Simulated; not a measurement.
**Charge state −2 of Cs_Al in AlN (P6_3mc)**

Wanted: the geometry of Cs_Al at charge −2 in AlN (P6_3mc), and the states that it brings. We take a cell of 72 host atoms with 1 Al taken out and 1 Cs put in.

Program: an electronic-structure code. Level of theory: plane-wave PAW DFT, r2SCAN; relaxation and single points of a defect supercell at fixed charge in a uniform background. Results are calculated unless marked as measured.

**1. The starting structure**

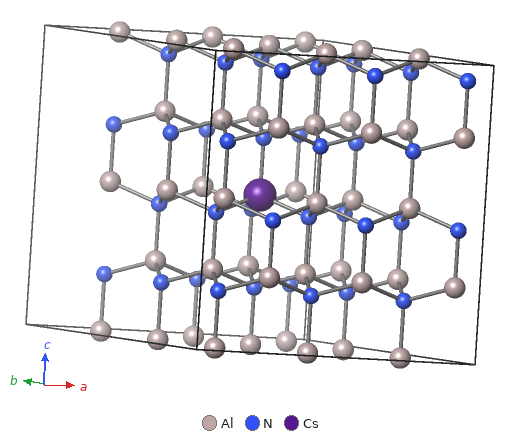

The starting structure, seen slightly off an axis (aluminium light grey, nitrogen blue, caesium purple). Some periodic images of atoms are drawn too.

The cell holds 72 atoms: 35 Al, 36 N and 1 Cs. Its edges and angles: a = 9.320 Å, b = 9.320 Å, c = 9.956 Å, α = 90.0°, β = 90.0°, γ = 120.0°. It derives from AlN (space group P6_3mc). Nearest the centre at fractional (0.444, 0.556, 0.500): Cs34 at 0.00 Å, N11 at 1.89 Å, N43 at 1.89 Å, N35 at 1.89 Å, N40 at 1.90 Å, Al9 at 3.07 Å, Al13 at 3.07 Å, Al41 at 3.07 Å. The cell carries charge −2.

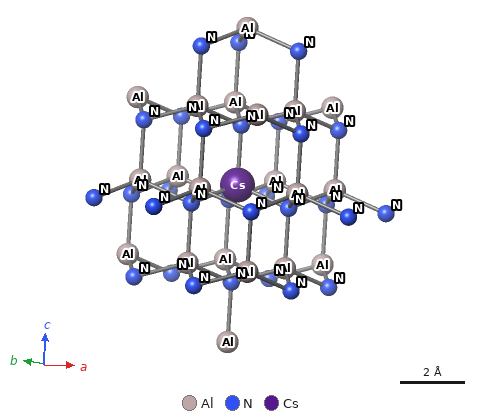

The atoms within 5 Å of the centre.

As a file:

```xyz
72
Lattice="9.3196 0.0000 0.0000 -4.6598 8.0710 0.0000 0.0000 0.0000 9.9565" Properties=species:S:1:pos:R:3 pbc="T T T"
Al    1.5533    0.8968    2.4852
Al    0.0000    1.7936    4.9743
N     1.5533    0.8968    4.3848
N     0.0000    1.7936    1.8957
Al    1.5533    0.8968    7.4634
Al    0.0000    1.7936    9.9525
N     1.5533    0.8968    9.3631
N     0.0000    1.7936    6.8739
Al    0.0000    3.5871    2.4852
Al   -1.5533    4.4839    4.9743
N     0.0000    3.5871    4.3848
N    -1.5533    4.4839    1.8957
Al    0.0000    3.5871    7.4634
Al   -1.5533    4.4839    9.9525
N     0.0000    3.5871    9.3631
N    -1.5533    4.4839    6.8739
Al   -1.5533    6.2774    2.4852
Al   -3.1065    7.1742    4.9743
N    -1.5533    6.2774    4.3848
N    -3.1065    7.1742    1.8957
Al   -1.5533    6.2774    7.4634
Al   -3.1065    7.1742    9.9525
N    -1.5533    6.2774    9.3631
N    -3.1065    7.1742    6.8739
Al    4.6598    0.8968    2.4852
Al    3.1065    1.7936    4.9743
N     4.6598    0.8968    4.3848
N     3.1065    1.7936    1.8957
Al    4.6598    0.8968    7.4634
Al    3.1065    1.7936    9.9525
N     4.6598    0.8968    9.3631
N     3.1065    1.7936    6.8739
Al    3.1065    3.5871    2.4852
Cs    1.5533    4.4839    4.9743
N     3.1065    3.5871    4.3848
N     1.5533    4.4839    1.8957
Al    3.1065    3.5871    7.4634
Al    1.5533    4.4839    9.9525
N     3.1065    3.5871    9.3631
N     1.5533    4.4839    6.8739
Al    1.5533    6.2774    2.4852
Al    0.0000    7.1742    4.9743
N     1.5533    6.2774    4.3848
N     0.0000    7.1742    1.8957
Al    1.5533    6.2774    7.4634
Al    0.0000    7.1742    9.9525
N     1.5533    6.2774    9.3631
N     0.0000    7.1742    6.8739
Al    7.7663    0.8968    2.4852
Al    6.2130    1.7936    4.9743
N     7.7663    0.8968    4.3848
N     6.2130    1.7936    1.8957
Al    7.7663    0.8968    7.4634
Al    6.2130    1.7936    9.9525
N     7.7663    0.8968    9.3631
N     6.2130    1.7936    6.8739
Al    6.2130    3.5871    2.4852
Al    4.6598    4.4839    4.9743
N     6.2130    3.5871    4.3848
N     4.6598    4.4839    1.8957
Al    6.2130    3.5871    7.4634
Al    4.6598    4.4839    9.9525
N     6.2130    3.5871    9.3631
N     4.6598    4.4839    6.8739
Al    4.6598    6.2774    2.4852
Al    3.1065    7.1742    4.9743
N     4.6598    6.2774    4.3848
N     3.1065    7.1742    1.8957
Al    4.6598    6.2774    7.4634
Al    3.1065    7.1742    9.9525
N     4.6598    6.2774    9.3631
N     3.1065    7.1742    6.8739
```

Screening for the image-charge correction: ε∞ = (4.49, 4.49, 4.72), ε0 = (8.15, 8.15, 9.65), computed on the host (DFPT, PBEsol, on the r2SCAN cell), and a cell off the functional's own equilibrium shifts the ionic part.

The cell's shortest repeat is 9.3 Å.

**2. Geometry, r2SCAN**

Each atom starts 0.05 Å or so off its site in a random direction: a symmetric start keeps its symmetry, and would miss off-centre moves and Jahn–Teller distortions. Forces are taken at one point at (¼, ¼, ¼). The cell holds 2 electrons more than the neutral one, with a uniform background that keeps it neutral on the whole.

Input file qm2.relax/input.yaml:

```yaml
crystal:
  lattice:
    - [3.10652185, 3.0e-08, 0.0]
    - [-1.55326095, 2.69032682, 0.0]
    - [0.0, 0.0, 4.97823886]
  atoms:
    - { symbol: Al, position: [0.66666667, 0.33333333, 0.49920333] }
    - { symbol: Al, position: [0.33333333, 0.66666667, 0.99920333] }
    - { symbol: "N", position: [0.66666667, 0.33333333, 0.88079667] }
    - { symbol: "N", position: [0.33333333, 0.66666667, 0.38079667] }
  supercell: [3, 3, 2]
  defects: [{ substitution: { at: 33, symbol: Cs } }]
total_charge: -2
basis:
  ecutwfc: 500
  xc_grid: 2
hamiltonian:
  xc: r2scan
  pseudopotentials: { kind: paw, paw: { folder: soft_1 } }
kpoints:
  mp_grid: { grid: [1, 1, 1], shift: [0.25, 0.25, 0.25] }
scf:
  occupations: { method: fixed }
  max_iter: 80
output:
  forces: true
  charged_corrections: { epsilon: [4.49, 4.49, 4.72], static_epsilon: [8.15, 8.15, 9.65] }
relax:
  f_tol: 0.02
  max_steps: 80
  random_displacement: { amplitude: 0.05, seed: 8889 }
checkpoint:
  write: "../qm2.relax.run"
  compress: false
  write_wavefunctions: true
  write_every: 100000
```

Started as:

```sh
> dft run input.yaml --threads 4 --pin off --max-ram 15073MiB --backend cpu --events-out ev --progress --plain --runs-dir out
```

Numbers of over 12 decimals in the logs are rounded to 6 here.

Log:

```text
[... repeated set-up lines and file paths are left out, and long positions are rounded to six places ...]
Engine: dft, aarch64-unknown-linux-gnu
Pseudopotentials: kind: paw
Pseudopotential: Al, paw, valence charge 3, recommended cutoff 500 eV (meta_gga), soft_1/Al.paw
Pseudopotential: N, paw, valence charge 5, recommended cutoff 500 eV (meta_gga), soft_1/N.paw
Pseudopotential: Cs, paw, valence charge 9, recommended cutoff 500 eV (meta_gga), soft_1/Cs.paw
Functional definition: r2SCAN
  parameter k0 = 0.174
  parameter k1 = 0.065
  parameter a1 = 4.9479
  exchange = r2scan_x(k0 = k0, k1 = k1, a1 = a1)
  correlation = r2scan_c
Crystal: 72 atoms, lattice volume = 748.907 Å³
Basis set: ecut = 500 eV, 18913 PW (Γ), exchange–correlation on 144×144×150 points (8 copies of the dense FFT grid, shifted against one another)
Bands: 220, of which v1, the nominal top of the filled ones, is band 148 counted from 1 (147 counted from 0)
Symmetry: 1 space group operations
k-points: 1
Non-local potential: Al, projectors of the file, l = 0: 2, l = 1: 2, l = 2: 1
Non-local potential: N, projectors of the file, l = 0: 2, l = 1: 2, l = 2: 1
Non-local potential: Cs, projectors of the file, l = 0: 3, l = 1: 2, l = 2: 2, l = 3: 2
PAW form: soft (Blöchl's): semilocal exchange-correlation on the pseudo side does not see the compensation charge
PAW frozen core: Al, regenerated for the run's functional (the file was generated under x = pbe(κ = 0.804, μ = 0.219515), c = pbe(β = 0.066725))
PAW frozen core: N, regenerated for the run's functional (the file was generated under x = pbe(κ = 0.804, μ = 0.219515), c = pbe(β = 0.066725))
PAW frozen core: Cs, regenerated for the run's functional (the file was generated under x = pbe(κ = 0.804, μ = 0.219515), c = pbe(β = 0.066725))
PAW one-centre angular grid: Al, 302 points (default); XC on 160 Gauss nodes
PAW one-centre angular grid: N, 302 points (default); XC on 160 Gauss nodes
PAW one-centre angular grid: Cs, 302 points (default); XC on 160 Gauss nodes
Initial density: superposition of atomic densities (chi_scale 0.1, normalization cell, long waves kept (reshape's long-wave potential 0.18 eV rms))
Initial wavefunctions: pseudopotential atomic-orbital guess
Functional: x = r2scan, c = r2scan; τ floored in thin density (d = 2e-4 eV/Å³)
SCF iter   1: F=—  HF=-38562.674173 eV  |F-HF|=—  |Δ(HF+E_count)|=         —  Δρ=1.31e-1  dr2=1.79e2  dr2_τ=1.98e1  ethr=3.10e-3  ⟨swp⟩=5.0  Hψ=755  notcnv=0  defer=68
preconditioner: auto → Resta (q_TF=auto, 2.337 Å⁻¹)  ε∞=3.4  [insulator: Δε(μ)=3.576 eV  Ē_g=15.144 eV  n_scr=162 (ndim 8)  ℏωp=23.3 eV  f_vac=0.000  ε∞_Penn≈3.4]
SCF iter   2: F=—  HF=-38520.789830 eV  |F-HF|=—  |Δ(HF+E_count)|=    4.19e1  Δρ=4.69e-2  dr2=1.28e1  dr2_τ=3.68e0  ethr=3.10e-3  ⟨swp⟩=3.0  Hψ=390  notcnv=0  defer=68
SCF iter   3: F=—  HF=-38523.938406 eV  |F-HF|=—  |Δ(HF+E_count)|=    3.15e0  Δρ=2.37e-2  dr2=2.79e0  dr2_τ=1.65e-1  ethr=3.10e-3  ⟨swp⟩=3.0  Hψ=368  notcnv=0  defer=67
SCF iter   4: F=—  HF=-38524.255820 eV  |F-HF|=—  |Δ(HF+E_count)|=   3.17e-1  Δρ=3.87e-3  dr2=9.79e-2  dr2_τ=2.28e-2  ethr=9.44e-4  ⟨swp⟩=3.0  Hψ=360  notcnv=0  defer=67
SCF iter   5: F=—  HF=-38524.248763 eV  |F-HF|=—  |Δ(HF+E_count)|=   7.06e-3  Δρ=1.43e-3  dr2=1.87e-2  dr2_τ=2.31e-3  ethr=3.31e-5  ⟨swp⟩=3.0  Hψ=304  notcnv=0  defer=70
SCF iter   6: F=—  HF=-38524.246921 eV  |F-HF|=—  |Δ(HF+E_count)|=   1.84e-3  Δρ=4.40e-4  dr2=1.52e-3  dr2_τ=1.42e-4  ethr=6.32e-6  ⟨swp⟩=3.0  Hψ=270  notcnv=0  defer=70
SCF iter   7: F=—  HF=-38524.246701 eV  |F-HF|=—  |Δ(HF+E_count)|=   2.20e-4  Δρ=1.41e-4  dr2=1.31e-4  dr2_τ=1.13e-5  ethr=5.15e-7  ⟨swp⟩=2.0  Hψ=340  notcnv=0  defer=70
SCF iter   8: F=—  HF=-38524.246743 eV  |F-HF|=—  |Δ(HF+E_count)|=   4.24e-5  Δρ=4.73e-5  dr2=1.82e-5  dr2_τ=2.40e-6  ethr=4.44e-8  ⟨swp⟩=2.0  Hψ=279  notcnv=0  defer=70
SCF iter   9: F=-38524.246742 eV  HF=-38524.246742 eV  |F-HF|=1.92e-7  |Δ(HF+E_count)|=   8.79e-7  Δρ=9.64e-6  dr2=6.79e-7  dr2_τ=8.18e-8  ethr=3.38e-9  ⟨swp⟩=4.0  Hψ=570  notcnv=0
SCF 1 converged in 9 iterations: F = -38524.246742 eV  dr2 = 6.79e-7
  greatest PAW one-centre occupation: 0.944 electrons in one spin orbital (limit 2), on the Cs atom at site 33 (counted from 0), in its partial waves of l = 0
relax step   1: F+E_penalty+E_count = -38524.24674229 eV  Δ(F+E_penalty+E_count) = +0.000e0 eV  max|allowed force component| = 1.474e1 eV/Å  Δτ_max = 0.0000 Å  (9 SCF iters, dr2 threshold 1.00e-5 eV, accepted)
[... the SCF cycles and remarks between the steps are left out from here to the last step ...]
relax step   2: F+E_penalty+E_count = -38533.80843227 eV  Δ(F+E_penalty+E_count) = -9.562e0 eV  max|allowed force component| = 8.812e0 eV/Å  Δτ_max = 0.1940 Å  (6 SCF iters, dr2 threshold 1.00e-4 eV, accepted)
relax step   3: F+E_penalty+E_count = -38539.06900633 eV  Δ(F+E_penalty+E_count) = -5.261e0 eV  max|allowed force component| = 4.164e0 eV/Å  Δτ_max = 0.1942 Å  (6 SCF iters, dr2 threshold 1.00e-4 eV, accepted)
relax step   4: F+E_penalty+E_count = -38541.02821901 eV  Δ(F+E_penalty+E_count) = -1.959e0 eV  max|allowed force component| = 1.635e0 eV/Å  Δτ_max = 0.1984 Å  (6 SCF iters, dr2 threshold 1.00e-4 eV, accepted)
relax step   5: F+E_penalty+E_count = -38541.61744844 eV  Δ(F+E_penalty+E_count) = -5.892e-1 eV  max|allowed force component| = 1.613e0 eV/Å  Δτ_max = 0.2000 Å  (6 SCF iters, dr2 threshold 1.00e-4 eV, accepted)
relax step   6: F+E_penalty+E_count = -38541.70293365 eV  Δ(F+E_penalty+E_count) = -8.549e-2 eV  max|allowed force component| = 1.233e0 eV/Å  Δτ_max = 0.1397 Å  (5 SCF iters, dr2 threshold 1.00e-4 eV, accepted)
relax step   7: F+E_penalty+E_count = -38541.75969873 eV  Δ(F+E_penalty+E_count) = -5.677e-2 eV  max|allowed force component| = 1.160e-1 eV/Å  Δτ_max = 0.0513 Å  (4 SCF iters, dr2 threshold 1.00e-4 eV, accepted)
relax step   8: F+E_penalty+E_count = -38541.76067971 eV  Δ(F+E_penalty+E_count) = -9.810e-4 eV  max|allowed force component| = 1.101e-1 eV/Å  Δτ_max = 0.0245 Å  (5 SCF iters, dr2 threshold 8.41e-7 eV, accepted)
relax step   9: F+E_penalty+E_count = -38541.75994090 eV  Δ(F+E_penalty+E_count) = +7.388e-4 eV  max|allowed force component| = 6.573e-2 eV/Å  Δτ_max = 0.0103 Å  (5 SCF iters, dr2 threshold 7.57e-7 eV, rejected (line search))
relax step  10: F+E_penalty+E_count = -38541.76152771 eV  Δ(F+E_penalty+E_count) = -8.480e-4 eV  max|allowed force component| = 4.450e-2 eV/Å  Δτ_max = 0.0050 Å  (6 SCF iters, accepted)
SCF iter   1: F=—  HF=-38541.762368 eV  |F-HF|=—  |Δ(HF+E_count)|=         —  Δρ=2.68e-4  dr2=6.86e-4  dr2_τ=1.91e-3  ethr=2.19e-6  ⟨swp⟩=5.0  Hψ=432  notcnv=0  defer=70
SCF iter   2: F=—  HF=-38541.762470 eV  |F-HF|=—  |Δ(HF+E_count)|=   1.02e-4  Δρ=1.56e-4  dr2=1.82e-4  dr2_τ=4.44e-6  ethr=2.32e-7  ⟨swp⟩=2.0  Hψ=376  notcnv=0  defer=70
SCF iter   3: F=—  HF=-38541.762443 eV  |F-HF|=—  |Δ(HF+E_count)|=   2.64e-5  Δρ=4.30e-5  dr2=1.33e-5  dr2_τ=2.72e-6  ethr=6.15e-8  ⟨swp⟩=2.0  Hψ=301  notcnv=0  defer=67
SCF iter   4: F=—  HF=-38541.761913 eV  |F-HF|=—  |Δ(HF+E_count)|=   5.31e-4  Δρ=1.34e-5  dr2=9.25e-7  dr2_τ=1.10e-7  ethr=4.50e-9  ⟨swp⟩=2.0  Hψ=301  notcnv=0  defer=67
SCF iter   5: F=-38541.761913 eV  HF=-38541.761913 eV  |F-HF|=4.71e-9  |Δ(HF+E_count)|=   5.37e-7  Δρ=3.82e-6  dr2=8.87e-8  dr2_τ=1.35e-8  ethr=3.38e-11  ⟨swp⟩=2.0  Hψ=673  notcnv=0
SCF 11 converged in 5 iterations: F = -38541.761913 eV  dr2 = 8.87e-8
relax step  11: F+E_penalty+E_count = -38541.76191326 eV  Δ(F+E_penalty+E_count) = -3.856e-4 eV  max|allowed force component| = 7.423e-3 eV/Å  Δτ_max = 0.0084 Å  (5 SCF iters, accepted)
NSCF: frozen V_eff on 1 k-points
the band table was solved once a step of the walk had ended and its energy, with any forces and stress, was formed, with the checks that follow a solve (1182 applications of the Hamiltonian). They found nothing against the state; [...]
iter 1 solved again at ethr=3.01e-11 eV; its pass at ethr=3.10e-3 eV (dr2=8.90e-8 eV) is discarded
SCF iter   1: F=—  HF=-38541.761913 eV  |F-HF|=—  |Δ(HF+E_count)|=         —  Δρ=3.82e-6  dr2=8.88e-8  dr2_τ=1.35e-8  ethr=3.01e-11  ⟨swp⟩=1.0  Hψ=610  notcnv=0
SCF iter   2: F=-38541.761913 eV  HF=-38541.761913 eV  |F-HF|=1.71e-8  |Δ(HF+E_count)|=   1.47e-8  Δρ=1.90e-6  dr2=2.11e-8  dr2_τ=2.08e-9  ethr=3.00e-11  ⟨swp⟩=4.0  Hψ=522  notcnv=0
SCF 12 converged in 2 iterations: F = -38541.761913 eV  dr2 = 2.11e-8
NSCF: frozen V_eff on 1 k-points
the band table was solved once a step of the walk had ended and its energy, with any forces and stress, was formed, with the checks that follow a solve (783 applications of the Hamiltonian). They found nothing against the state; [...]
SCF converged after 2 iterations
Free energy (F): -38541.761913 eV
Harris-Foulkes:  -38541.761913 eV  (|F-HF|=1.71e-8)
Internal energy: -38541.761913 eV  (E = F + TS)
E sigma→0 (E₀):  -38541.761913 eV
Fermi energy:    8.993378 eV
--- Per-component energies (eV) ---
  E_band       = 503.860640
  E_kinetic    = 5870.069396
  E_local      = -7609.807631  (includes V_loc(G=0)·N_el)
  E_nonlocal   = 1595.022780
  E_hartree    = 2858.707872
  E_xc         = -3632.676008
  E_vxc        = -4408.155418  (∫ρ·V_xc dr)
  E_paw        = -26397.299827  (= ΣΔE_a)
  E_vpaw       = -894.244280  (= ΣTr[D̂ρ^β])
  E_aug_tail   = 0.000321  (compensation charges beyond the density's cutoff)
  E_vtau       = 233.559803  (kinetic-family band-sum trace: ∫τ·v_τ [+ j·A + Jᵃ·Aᵃ] dr)
  E_ewald      = -11222.660580
  E_core_change = -3.118236  (= ΣΔE_core)
  E_smearing   = -0.000000  (= −TS)
  E_closure    = -0.000000  (closes the sum)
  E_deformation_potential = -35.483176  (in the stress; not in F)
  Σ components = -38541.761913   (vs F -38541.761913, Δ=0.00e0)
--- Forces (eV/Å), atoms counted from 1 ---
  atom   1  Al     0.00174055    -0.00003133    -0.00119287
  atom   2  Al    -0.00592209     0.00003664     0.00010511
  [... 6 atoms left out ...]
  atom   9  Al    -0.00254713     0.00061180     0.00131269
  [... 1 atom left out ...]
  atom  11  N      0.00317655     0.00389137     0.00427140
  [... 1 atom left out ...]
  atom  13  Al     0.00021013     0.00012128     0.00255474
  [... 20 atoms left out ...]
  atom  34  Cs    -0.00162662    -0.00052274    -0.00378526
  atom  35  N      0.00439205    -0.00513948    -0.00103932
  [... 1 atom left out ...]
  atom  37  Al     0.00164499    -0.00106617    -0.00057404
  [... 2 atoms left out ...]
  atom  40  N      0.00323903    -0.00066653     0.00805341
  atom  41  Al    -0.00217964     0.00286079     0.00066898
  [... 1 atom left out ...]
  atom  43  N     -0.00372780    -0.00029700     0.00267927
  [... 1 atom left out ...]
  atom  45  Al     0.00013943     0.00039410     0.00117878
  [... 27 atoms left out ...]
  max |Σ_I F_I| component: 4.51e-2 eV/Å
--- Charged-cell corrections in eV (Makov–Payne, q = -2.000 e, ε = [8.150, 8.150, 9.650]) ---
  F (periodic)     = -38541.761913  (uncorrected; the corrections below are reported, never added to it)
  E_corr1          = +1.051110  (monopole, q²α_M/2ε̄L, of the cell on which ε is isotropic)
  F Makov-Payne    = -38540.710803  (F + E_corr1; no measured alignment; for a localised charge, not one spread in a band: unchecked)
  no potential alignment in this run, which stands beside a crystal: run the host's input off dft write-host-input, and read the two finished runs by dft place-levels (neither reads a slab, a wire or a sheet, whose cell leaves a vacuum)
--- Band table (eV) ---
  k-point 0: bands = ["-12.3243", "-8.5772", "-8.2936", "-8.2307", [... 212 left out ...] "18.3371", "18.4510", "18.5718", "18.6541"]
--- Relaxed structure (11 steps of the walk, 10 accepted, 0 SCFs on fresh bases) ---
  F+E_penalty+E_count = -38541.76191326 eV   max|allowed force component| = 7.423e-3 eV/Å
  atoms:
    - { symbol: Al, position: [0.222864, 0.111201, 0.249571] }
    - { symbol: Al, position: [0.108280, 0.223569, 0.495329] }
    [... 6 atoms left out ...]
    - { symbol: Al, position: [0.218281, 0.442731, 0.238240] }
    [... 1 atom left out ...]
    - { symbol: N, position: [0.169861, 0.418889, 0.414667] }
    [... 1 atom left out ...]
    - { symbol: Al, position: [0.216897, 0.441957, 0.766781] }
    [... 20 atoms left out ...]
    - { symbol: Cs, position: [0.446040, 0.555036, 0.523279] }
    - { symbol: N, position: [0.582794, 0.418227, 0.414628] }
    [... 1 atom left out ...]
    - { symbol: Al, position: [0.559117, 0.441912, 0.766790] }
    [... 2 atoms left out ...]
    - { symbol: N, position: [0.445120, 0.555867, 0.778913] }
    - { symbol: Al, position: [0.558285, 0.782706, 0.238240] }
    [... 1 atom left out ...]
    - { symbol: N, position: [0.582187, 0.831173, 0.414663] }
    [... 1 atom left out ...]
    - { symbol: Al, position: [0.559033, 0.784101, 0.766785] }
    [... 27 atoms left out ...]
```

Elapsed: 2.3 min, on 4 threads of Arm Neoverse V1, shared host; peak memory 1.7 GiB; 8.7 min of CPU time.

Step by step:

| step | energy less that of the first step (eV) | largest force component (eV/Å) |
| --- | --- | --- |
| 1 | 0.0000 | 14.7444 |
| 2 | -9.5617 | 8.8121 |
| 3 | -14.8223 | 4.1635 |
| 4 | -16.7815 | 1.6350 |
| 5 | -17.3707 | 1.6131 |
| 6 | -17.4562 | 1.2327 |
| 7 | -17.5130 | 0.1160 |
| 8 | -17.5139 | 0.1101 |
| 9 | -17.5132 | 0.0657 |
| 10 | -17.5148 | 0.0445 |
| 11 | -17.5152 | 0.0074 |

Relaxation step 9 was tried and not accepted.

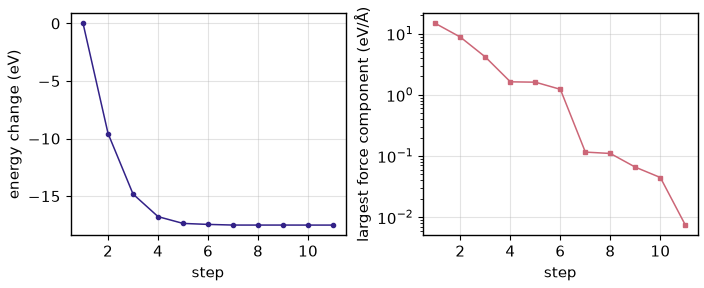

Energy and largest force along the relaxation.

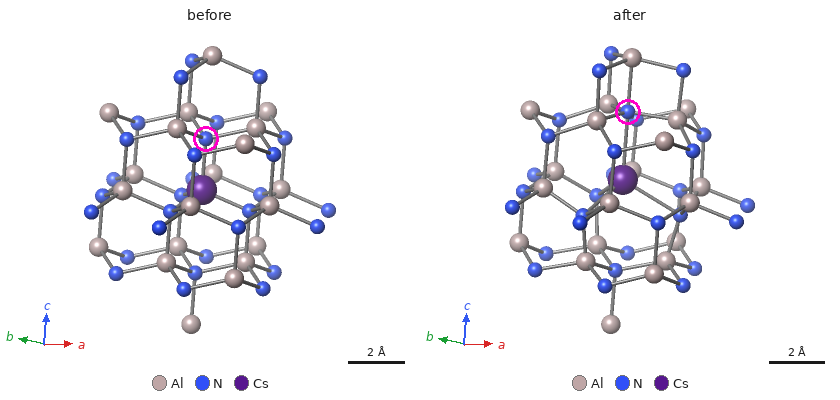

Before and after: the atoms that start within 5 Å of the centre. N40, which moves most, is ringed if it is among them.

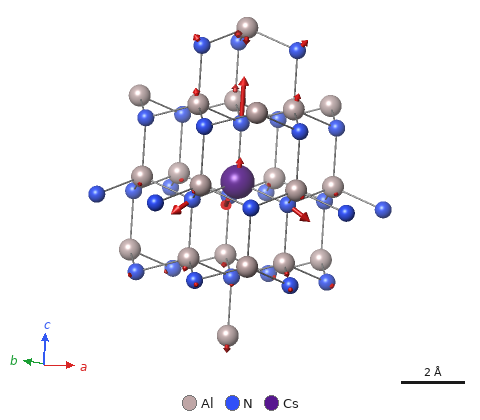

Displacements in the relaxation from the typed sites near the centre, exaggerated, the mean shift taken out; the longest in the cell stands for 0.88 Å.

The atoms that moved most (Å, from the sites as typed, ahead of the random displacement, the mean shift of all atoms taken out):

| atom | dx | dy | dz | length |
| --- | --- | --- | --- | --- |
| N40 | 0.000 | 0.000 | 0.882 | 0.882 |
| N35 | 0.371 | -0.214 | -0.256 | 0.499 |
| N43 | -0.005 | 0.428 | -0.256 | 0.499 |
| N11 | -0.374 | -0.209 | -0.256 | 0.499 |
| Cs34 | 0.013 | -0.007 | 0.236 | 0.237 |
| N15 | -0.116 | -0.063 | 0.140 | 0.193 |
| N47 | -0.004 | 0.132 | 0.140 | 0.192 |
| N39 | 0.110 | -0.063 | 0.139 | 0.188 |

The largest force component ends at 0.0074 eV/Å, within the tolerance of 0.02 eV/Å. The energy fell by 17.52 eV, counted from the randomly displaced start.

Neighbours of Cs34 at the end:

| atom | distance (Å) |
| --- | --- |
| N35 | 2.459 |
| N43 | 2.477 |
| N11 | 2.478 |
| N40 | 2.545 |
| Al37 | 3.035 |
| Al45 | 3.049 |
| Al13 | 3.049 |
| Al58 | 3.123 |
| Al26 | 3.123 |
| Al66 | 3.131 |
| Al2 | 3.131 |
| Al10 | 3.145 |
| Al42 | 3.145 |

[end of part 1 of 2]

[Logs are printed without paths, hosts, clocks, repeated set-up lines and the standing remarks that a program may print on its own settings, such as how far it seeks lower states.]

[Hosts, paths, dates, database ids (printed as entryN), source tags and the programs' standing remarks are cut or masked in the printed files.]

[A defect's name tells the site on which it was built; relaxed atoms can leave that site.]

[For some hosts the program warned that the k-mesh of the response run may be too coarse for force constants and the static dielectric constant; such warnings are not shown here.]
